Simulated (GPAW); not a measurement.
# O K-edge XANES of Na2MoO4 (Fd-3m), part 2 of 3

What does one-electron theory with a core hole give for the O K edge of Na2MoO4 (Fd-3m)?

GPAW 26.7.0; X-ray absorption from dipole matrix elements to empty bands, plane-wave PAW LDA.

So far. Step 2 (The field without a hole): The mesh shows a gap of 4.38 eV, so the hole is first treated in a charged cell, without the excited electron. Step 3 (Spectrum without a core hole, O atom 7): Main maxima below 24 eV (height): 0.3 eV (2.81), 1.7 eV (2.43), 4.6 eV (0.86), 7.8 eV (1.62) and 14.5 eV (0.98). A K edge sees empty p states; the first features are O p mixed into the empty d states of the Mo neighbours, and the broad ones above probably into the cations' higher empty bands.

### Step 5. Spectrum with FCH, O atom 7

The holes are 6.4 Å apart. In GPAW the data set carries the hole's charge, so charge=0 means a charged cell and charge=-1 a neutral one. The excited electron is left out and a uniform background balances the charge. After the field has converged, empty bands are computed with the density fixed and the dipole matrix elements are summed.

xas.py reads:

```python
import numpy as np
from ase import Atoms
from ase.parallel import parprint, paropen
from gpaw import GPAW, PW, FermiDirac, Mixer, MixerDif, setup_paths
from gpaw.test import gen
setup_paths.insert(0, '.')
gen('O', name='fch1s', xcname='LDA', corehole=(1, 0, 1), write_xml=True)
from gpaw.mpi import world
world.barrier()

atoms = Atoms('Mo2Na4O8',
    cell=[[0, 4.55443967, 4.55443967],
     [4.55443967, 0, 4.55443967],
     [4.55443967, 4.55443967, 0]],
    scaled_positions=[[0.75, 0.75, 0.75],
     [0.5, 0.5, 0.5],
     [0.125, 0.625, 0.125],
     [0.125, 0.125, 0.625],
     [0.625, 0.125, 0.125],
     [0.125, 0.125, 0.125],
     [0.86229, 0.86229, 0.41313],
     [0.38771, 0.83687, 0.38771],
     [0.86229, 0.86229, 0.86229],
     [0.83687, 0.38771, 0.38771],
     [0.86229, 0.41313, 0.86229],
     [0.38771, 0.38771, 0.83687],
     [0.41313, 0.86229, 0.86229],
     [0.38771, 0.38771, 0.38771]],
    pbc=True)
atoms.calc = calc = GPAW(legacy_gpaw=True, mode=PW(500, force_complex_dtype=True), xc='LDA', setups={6: 'fch1s'},
    kpts={'size': (4, 4, 4), 'gamma': True}, occupations=FermiDirac(0.02),
    charge=0, mixer=Mixer(0.1, 5, 50), maxiter=150,
    convergence={'density': 0.0001, 'eigenstates': 1e-6}, txt='scf.txt')
energy = atoms.get_potential_energy() + calc.get_reference_energy()
ef = calc.get_fermi_level()
out = dict(energy=energy, fermi=ef, forces=atoms.get_forces().tolist())
parprint(f'all-electron energy {energy:.4f} eV, Fermi level {ef:.4f} eV')
ev = np.array([[calc.get_eigenvalues(k, s) for k in range(len(calc.get_ibz_k_points()))] for s in range(calc.get_number_of_spins())])
out['homo'], out['lumo'], out['counts'] = ev[ev < ef].max(), ev[ev > ef].min(), sorted(set((ev < ef).sum((0, 2)).tolist()))
out['filled'] = (ev[:, 0] < ef).sum(1).tolist()

from ase.units import Ha
from gpaw.xas import dipole_matrix_elements
nb = int(calc.get_number_of_electrons() / 2) + 125
top, nb = nb, nb + 8 + nb // 12
nscf = calc.fixed_density(kpts={'size': (4, 4, 4), 'gamma': True}, nbands=nb,
    convergence={'bands': top, 'eigenstates': 5e-3}, maxiter=60, txt='nscf.txt')
cell = atoms.cell.array
ops = [cell.T @ U.T @ np.linalg.inv(cell.T) for U in nscf.wfs.kd.symmetry.op_scc]
filled = [52]  # bands filled in the ground state, by spin
E = np.arange(-6, 34, 0.1)
fwhm = np.interp(E, [4, 25], [0.9, 3.5])
Y, X, zero, highest = 0, 0, 1e9, 1e9
for spin in range(nscf.get_number_of_spins()):
    wfs = nscf.wfs
    mine = wfs.bd.get_slice()  # this rank's bands
    A = dipole_matrix_elements(wfs.setups[6])
    eps = np.zeros((wfs.kd.nibzkpts, nb))
    d = np.zeros((3, A.shape[1], wfs.kd.nibzkpts, nb), complex)
    for kpt in wfs.kpt_u:
        if kpt.s == spin and 6 in kpt.P_ani:
            eps[kpt.k, mine] = kpt.eps_n * Ha
            d[:, :, kpt.k, mine] = (kpt.weight * wfs.nspins / 2) ** 0.5 * np.inner(A, kpt.P_ani[6])
    world.sum(eps)
    world.sum(d)
    T = np.einsum('amkn,bmkn->abkn', d, d.conj()).real
    T = sum(np.einsum('ai,ijkn,bj->abkn', R, T, R) for R in ops) / len(ops)
    empty = np.ones_like(eps, bool) & (np.arange(nb) >= filled[spin])
    zero, highest = min(zero, eps[empty].min()), min(highest, eps[:, top - 1].min())
    lines = [(eps, T, empty)] if spin == 0 else lines + [(eps, T, empty)]
for eps, T, empty in lines:
    f = np.einsum('aakn->akn', T).reshape(3, -1)
    x = eps.ravel() - zero
    w = np.interp(x, E, fwhm) / 2.35482
    g = np.exp(-0.5 * ((E[:, None] - x) / w) ** 2) / (w * (2 * np.pi) ** 0.5)
    Y = Y + (f * empty.ravel()) @ g.T
    X = X + (f * ~empty.ravel()) @ g.T
out.update(E=E.round(2).tolist(), xas=Y.tolist(), xes=X.tolist(), zero=zero, valid=highest - zero, nk=len(eps), nb=nb)
for i in range(0, len(E), 10):
    parprint(f'{E[i]:7.2f}', *(f'{v:10.3e}' for v in Y[:, i]))
import json
with paropen('out.json', 'w') as f:
    json.dump(out, f)
```

The run is started by

```sh
OMP_NUM_THREADS=1 mpirun -n 4 gpaw python xas.py
```

Numbers of over 12 decimals in the logs are rounded to 6 here.

Log:

```text
Input parameters:
  convergence: {density: 0.0001,
                eigenstates: 1e-06}
  kpts: {gamma: True,
         size: (4, 4, 4)}
  maxiter: 150
  mixer: {backend: pulay,
          beta: 0.1,
          method: separate,
          nmaxold: 5,
          weight: 50}
  mode: {ecut: 500.0,
         force_complex_dtype: True,
         name: pw}
  occupations: {fixmagmom: False,
                name: fermi-dirac,
                width: 0.02}
  setups: {6: fch1s}

Initialize ...

[... PAW data sets ...]

Reference energy: -253307.058074  # eV

Spin-paired calculation

[... convergence settings ...]
Symmetries present (total): 6
  [... symmetry matrices ...]

64 k-points: 4 x 4 x 4 Monkhorst-Pack grid + [1/8,1/8,1/8]
13 k-points in the irreducible part of the Brillouin zone
       k-points in crystal coordinates                weights
   0:     0.00000000    0.00000000    0.00000000          1/64
   1:     0.00000000    0.00000000    0.25000000          2/64
   2:     0.00000000    0.00000000    0.50000000          1/64
   3:     0.25000000    0.25000000   -0.25000000          6/64
   4:     0.25000000    0.25000000    0.00000000          6/64
   5:     0.25000000    0.25000000    0.25000000          6/64
   6:     0.25000000    0.25000000    0.50000000          6/64
   7:     0.50000000    0.25000000   -0.25000000          6/64
   8:     0.50000000    0.25000000    0.25000000          6/64
   9:     0.50000000    0.25000000    0.50000000         12/64
          ...
  12:     0.50000000    0.50000000    0.50000000          3/64

Wave functions: Plane wave expansion
  Cutoff energy: 500.000 eV
  Number of coefficients (min, max): 4788, 4813
  Pulay-stress correction: 0.000000 eV/Ang^3 (de/decut=0.000000)
  Using FFTW library
  Wavefunction extrapolation:
    Improved wavefunction reuse through dual PAW basis

Occupation numbers: Fermi-Dirac:
  width: 0.0200  # eV

Eigensolver
   Davidson(niter=2)

Densities:
  Coarse grid: 35*35*35 grid
  Fine grid: 70*70*70 grid
  Total Charge: 1.000000

Density mixing:
  Method: separate
  Backend: pulay
  Linear mixing parameter: 0.1
  old densities: 5
  Width of damping distribution: 1.1
  Damping of long wavelength oscillations: 50

[... Hamiltonian set-up ...]
Number of atoms: 14
Number of atomic orbitals: 86
Number of bands in calculation: 67
Number of valence electrons: 104
Bands to converge: occupied

... initialized

Initializing position-dependent things.

Density initialized from atomic densities
Creating initial wave functions:
  67 bands from LCAO basis set

                            O
                      O
                       O Mo

                O          O
                   O
                  Mo O

         Na    O

             Na
              Na
       Na

Atomic positions and initial magnetic moments

Positions:
   0 Mo     6.831660    6.831660    6.831660    ( 0.0000,  0.0000,  0.0000)
   1 Mo     4.554440    4.554440    4.554440    ( 0.0000,  0.0000,  0.0000)
   2 Na     3.415830    1.138610    3.415830    ( 0.0000,  0.0000,  0.0000)
   3 Na     3.415830    3.415830    1.138610    ( 0.0000,  0.0000,  0.0000)
   4 Na     1.138610    3.415830    3.415830    ( 0.0000,  0.0000,  0.0000)
   5 Na     1.138610    1.138610    1.138610    ( 0.0000,  0.0000,  0.0000)
   6 O      5.808823    5.808823    7.854496    ( 0.0000,  0.0000,  0.0000)
[...]
11 O      5.577276    5.577276    3.531604    ( 0.0000,  0.0000,  0.0000)
  12 O      7.854496    5.808823    5.808823    ( 0.0000,  0.0000,  0.0000)
  13 O      3.531604    3.531604    3.531604    ( 0.0000,  0.0000,  0.0000)

Unit cell:
           periodic     x           y           z      points  spacing
  1. axis:    yes    0.000000    4.554440    4.554440    35     0.1503
  2. axis:    yes    4.554440    0.000000    4.554440    35     0.1503
  3. axis:    yes    4.554440    4.554440    0.000000    35     0.1503

  Lengths:   6.440950   6.440950   6.440950
  Angles:   60.000000  60.000000  60.000000

Effective grid spacing dv^(1/3) = 0.1639

iter:   1  -151.305811
iter:   2  -136.775249   -0.57  -0.94
iter:   3  -126.823631   -0.26  -1.08
iter:   4  -126.988207   -1.64  -1.39
iter:   5  -125.479676   -1.51  -1.34
iter:   6  -125.067551   -1.75  -1.52
iter:   7  -124.974986   -2.32  -1.76
iter:   8  -124.952738   -2.85  -2.20
iter:   9  -124.947982c  -3.84  -2.51
iter:  10  -124.946431c  -4.65  -2.67
iter:  11  -124.944281c  -3.86  -2.76
iter:  12  -124.944213c  -5.20  -3.41
iter:  13  -124.944060c  -5.46  -3.51
iter:  14  -124.944055c  -5.96  -3.63
iter:  15  -124.944052c  -6.46c -3.81
iter:  16  -124.944050c  -6.75c -4.01c

Converged after 16 iterations.

Dipole moment: (-1.194848, -1.194848, -1.007336) |e|*Ang

Energy contributions relative to reference atoms: (reference = -253307.058074)

Kinetic:        +18.923065
Potential:      -59.369115
External:        +0.000000
XC:             -83.071306
Entropy (-ST):   -0.000000
Local:           -1.426695
SIC:             +0.000000
--------------------------
Free energy:   -124.944050
Extrapolated:  -124.944050

Showing only first 2 kpts
 Kpt  Band  Eigenvalues  Occupancy
  0    50      1.18688    2.00000
  0    51      1.18692    2.00000
  0    52      4.39793    0.00000
  0    53      4.39794    0.00000

  1    50      1.12630    2.00000
  1    51      1.12635    2.00000
  1    52      4.41360    0.00000
[...]
Fermi level: 2.39364

Gap: 3.152 eV
Transition (v -> c):
  (s=0, k=0, n=51, [0.00, 0.00, 0.00]) -> (s=0, k=10, n=52, [0.50, 0.50, 0.00])
Direct/indirect transitions are different
Direct gap: 3.211 eV
Transition at: (s=0, k=0, n=51, [0.00, 0.00, 0.00])

Forces in eV/Ang:
  0 Mo    3.29048    3.29048   -3.29048
  1 Mo    0.17859    0.17859   -0.17859
  2 Na   -0.45200    0.14026   -0.14026
  3 Na   -0.15479   -0.15479    0.15479
  4 Na    0.14026   -0.45200   -0.14026
  5 Na    0.14026    0.14026    0.45200
  6 O    -1.75827   -1.75827    1.75827
[...]
11 O    -0.47560   -0.47560    0.47560
 12 O    -1.34739    1.41558    1.34739
 13 O     0.32709    0.32709    0.27931
Scalar-relativistic atomic LDA calculation for O (Oxygen, Z=8)
Core hole in 1s state (1s occupation: 1.0)
300 radial gridpoints.
|------------------------------------------------|
|------------------------------------------------|
[... the atom generator's iteration count ...]

Energy contributions:
-------------------------
Kinetic:      +54.046737
XC:            -5.876031
Potential:   -102.458324
-------------------------
Total:        -54.287618

state      eigenvalue         ekin         rmax
-----------------------------------------------
1s^1.0 :   -21.731873    30.611423        0.127
2s^2.0 :    -1.594915     4.066245        0.801
2p^4.0 :    -1.067100     3.825706        0.682
-----------------------------------------------
(units: Bohr and Hartree)

Generating PAW setup
Kinetic energy of the core from tauc = 30.636371
Cutoffs:
rc(s)=1.300
rc(p)=1.130
rc(d)=1.170
rc(vbar)=1.300
rc(comp)=1.260
rc(nct)=1.300

Kinetic energy of the core states: 30.611423
Charge: 1.0
Core electrons: 1.0
Valence electrons: 6.0
Pseudo-core charge: 0.000198
Shape function alpha=6.299
Pseudo-electron charge 5.280306
state    eigenvalue         norm
--------------------------------
2s(2) :    -1.594915     1.065643
*s    :    -0.594915
2p(4) :    -1.067100     0.787205
*p    :    -0.067100
*d    :     0.000000
--------------------------------

Diagonalizing with gridspacing h=0.050

state   all-electron     PAW
-------------------------------
2s:      -1.594915    -1.596334
2p:      -1.067100    -1.073375
*d:                   -0.060686
*f:                   -0.013559
-------------------------------
all-electron energy -253432.0021 eV, Fermi level 2.3936 eV
[...]
31.00  4.186e-05  4.186e-05  4.186e-05
  32.00  4.077e-05  4.077e-05  4.077e-05
  33.00  4.034e-05  4.034e-05  4.034e-05
```

The job ended after 1.7 min (4 MPI ranks of Intel Xeon 6975P-C (Granite Rapids), shared host; peak memory 0.46 GiB).

The O K spectrum, O atom 7, full core hole (charged cell) (energy from the lowest empty level; intensity scaled to a mean of 1 over the first 20 eV):

```csv
E (eV),intensity
-2.0,0.00
-0.5,0.86
1.0,1.21
2.5,0.70
4.0,0.35
5.5,0.89
7.0,1.07
8.5,1.73
10.0,1.01
11.5,0.46
13.0,0.56
14.5,1.08
16.0,1.09
17.5,0.80
19.0,0.69
20.5,0.65
22.0,0.77
23.5,0.99
25.0,1.13
26.5,1.01
28.0,0.80
29.5,0.73
31.0,0.70
```

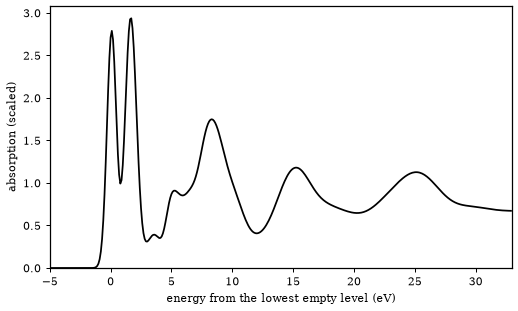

The O K edge, O atom 7, full core hole (charged cell): main maxima at 0.1, 1.7 and 8.3 eV.

Main maxima below 24 eV (height): 0.1 eV (2.79), 1.7 eV (2.94), 8.3 eV (1.75) and 15.2 eV (1.18). 

The hole costs E(hole) − E(ground) = 530.32 eV, and the lowest empty level of the hole cell on the spectrum's mesh lies at 4.34 eV, which puts the zero at 534.66 eV. One term is added: -8.83 eV, since the hole is spin-paired here and a spin-polarised one costs that much less in the free atom (computed apart). The photon energy is then 525.83 eV. The functional and the charged cell's background leave an error in such absolute values: in the free atom LDA prices this hole 4.1 eV below PBE (computed apart), and PBE is itself good to a few eV.

### Step 6. Excitation energy, O atom 7

With the excited electron kept in the cell the system stays neutral, and the energy difference is an excitation energy by itself. In a small cell that electron takes up a good share of the lowest empty band, or all of one, which shifts the value from the true onset.

Changed against the first core-hole run: core hole to XCH, with the smearing that suits a partly filled band.

scf.py reads:

```python
import numpy as np
from ase import Atoms
from ase.parallel import parprint, paropen
from gpaw import GPAW, PW, FermiDirac, Mixer, MixerDif, setup_paths
from gpaw.test import gen
setup_paths.insert(0, '.')
gen('O', name='fch1s', xcname='LDA', corehole=(1, 0, 1), write_xml=True)
from gpaw.mpi import world
world.barrier()

atoms = Atoms('Mo2Na4O8',
    cell=[[0, 4.55443967, 4.55443967],
     [4.55443967, 0, 4.55443967],
     [4.55443967, 4.55443967, 0]],
    scaled_positions=[[0.75, 0.75, 0.75],
     [0.5, 0.5, 0.5],
     [0.125, 0.625, 0.125],
     [0.125, 0.125, 0.625],
     [0.625, 0.125, 0.125],
     [0.125, 0.125, 0.125],
     [0.86229, 0.86229, 0.41313],
     [0.38771, 0.83687, 0.38771],
     [0.86229, 0.86229, 0.86229],
     [0.83687, 0.38771, 0.38771],
     [0.86229, 0.41313, 0.86229],
     [0.38771, 0.38771, 0.83687],
     [0.41313, 0.86229, 0.86229],
     [0.38771, 0.38771, 0.38771]],
    pbc=True)
atoms.calc = calc = GPAW(legacy_gpaw=True, mode=PW(500, force_complex_dtype=True), xc='LDA', setups={6: 'fch1s'},
    kpts={'size': (4, 4, 4), 'gamma': True}, occupations=FermiDirac(0.04),
    charge=-1, mixer=Mixer(0.1, 5, 50), maxiter=150,
    convergence={'density': 0.0001, 'eigenstates': 1e-6}, txt='scf.txt')
energy = atoms.get_potential_energy() + calc.get_reference_energy()
ef = calc.get_fermi_level()
out = dict(energy=energy, fermi=ef, forces=atoms.get_forces().tolist())
parprint(f'all-electron energy {energy:.4f} eV, Fermi level {ef:.4f} eV')
ev = np.array([[calc.get_eigenvalues(k, s) for k in range(len(calc.get_ibz_k_points()))] for s in range(calc.get_number_of_spins())])
out['homo'], out['lumo'], out['counts'] = ev[ev < ef].max(), ev[ev > ef].min(), sorted(set((ev < ef).sum((0, 2)).tolist()))
out['filled'] = (ev[:, 0] < ef).sum(1).tolist()
import json
with paropen('out.json', 'w') as f:
    json.dump(out, f)
```

The run is started by

```sh
OMP_NUM_THREADS=1 mpirun -n 4 gpaw python scf.py
```

Log:

```text
Input parameters:
  charge: -1
  convergence: {density: 0.0001,
                eigenstates: 1e-06}
  kpts: {gamma: True,
         size: (4, 4, 4)}
  maxiter: 150
  mixer: {backend: pulay,
          beta: 0.1,
          method: separate,
          nmaxold: 5,
          weight: 50}
  mode: {ecut: 500.0,
         force_complex_dtype: True,
         name: pw}
  occupations: {fixmagmom: False,
[...]
2s(2) :    -1.594915     1.065643
*s    :    -0.594915
2p(4) :    -1.067100     0.787205
*p    :    -0.067100
*d    :     0.000000
--------------------------------

Diagonalizing with gridspacing h=0.050

state   all-electron     PAW
-------------------------------
2s:      -1.594915    -1.596334
2p:      -1.067100    -1.073375
*d:                   -0.060686
*f:                   -0.013559
-------------------------------
all-electron energy -253426.9990 eV, Fermi level 5.4809 eV
[key lines of the parts left out:]
Converged after 20 iterations.
Dipole moment: (-2.057605, -2.057605, -1.803901) |e|*Ang
Free energy:   -119.977482
Fermi level: 5.48095
```

Run time: 50 s. Hardware: 4 MPI ranks; peak memory 0.32 GiB; 3.4 min of CPU time.

The total-energy difference is 535.33 eV. With the free-atom term of -8.83 eV for this edge, the photon energy is 526.50 eV.

[end of part 2 of 3]

[Banner, clock and machine lines of the logs are left out without a mark of their own.]

[Logs are printed without paths, hosts, clocks, repeated set-up lines and the standing remarks that a program may print on its own settings, such as how far it seeks lower states.]

[Hosts, paths, dates, database ids (printed as entryN), source tags and the programs' standing remarks are cut or masked in the printed files.]

[Lists of maxima count a maximum above −3 eV only where it reaches 4 % of the highest in the window and stands out from its surroundings by 2 % of it (1.5 % where it reaches 55 %); shoulders and weaker maxima are passed over, and of the rest the first, up to two pre-edge ones and the few strongest are named.]
